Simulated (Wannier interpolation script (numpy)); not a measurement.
# Spin Hall conductivity of OsSi by two programs

OsSi (space group Pm3̄m, No. 221), a = 2.938 Å. The same cell went through two programs with PBE and spin–orbit coupling: the unnamed code with PAW potentials and a cutoff of 500 eV, Quantum ESPRESSO with norm-conserving potentials and 857 eV (self-consistent meshes 7 × 7 × 7 and 9 × 9 × 9); the first has Fermi–Dirac smearing of 0.05 eV, the second Methfessel–Paxton smearing of 0.14 eV. Both sets of Wannier functions (5 × 5 × 5 k-points) were summed by one script, so the plot compares the states and their Wannier functions, not the sum. σ^z_xy is the flow along x of spin along z, driven by a field along y. Values are in (ħ/e) S/cm and double in the other common unit, ħ/2e.

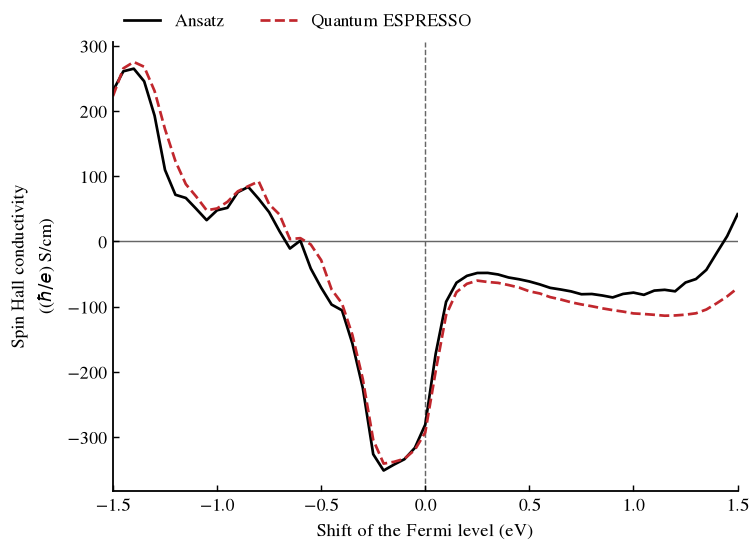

At the Fermi level the spin Hall conductivity σ^z_xy is −281 with the unnamed code and −293 (ħ/e) S/cm with Quantum ESPRESSO. Over the range shown the curves lie at most 113 (ħ/e) S/cm apart, at +1.50 eV, or 32 % of the largest value. What impurities add to the effect isn't part of this sum. The run says nothing on whether this crystal structure is the stable one.

Unless a measurement is named, the values are calculated.

Measured cost of this study's runs, whether or not they are used above (PBE, spin-orbit, SiOs, 2 atoms), on shared hosts:

| program | run | k-mesh | cutoff | hardware | wall time |
| --- | --- | --- | --- | --- | --- |
| Wannier interpolation script | sums over meshes up to 105×105×105 | 5×5×5 | 500 eV | 2 threads of Arm Neoverse V2 | 72 s |
| Quantum ESPRESSO's pw.x | SCF | 9×9×9 | 857.2 eV | 2 MPI ranks of Arm Neoverse V2 | 24 s |
| Quantum ESPRESSO's pw.x | states at fixed density | 5×5×5 | 857.2 eV | 2 MPI ranks of Arm Neoverse V2 | 1.9 min |
| Wannier interpolation script | sums over meshes up to 105×105×105 | 5×5×5 | 857.2 eV | 2 threads of Arm Neoverse V2 | 61 s |

Each time is that of one step. Some steps read the files of earlier runs, which need not all be listed here.
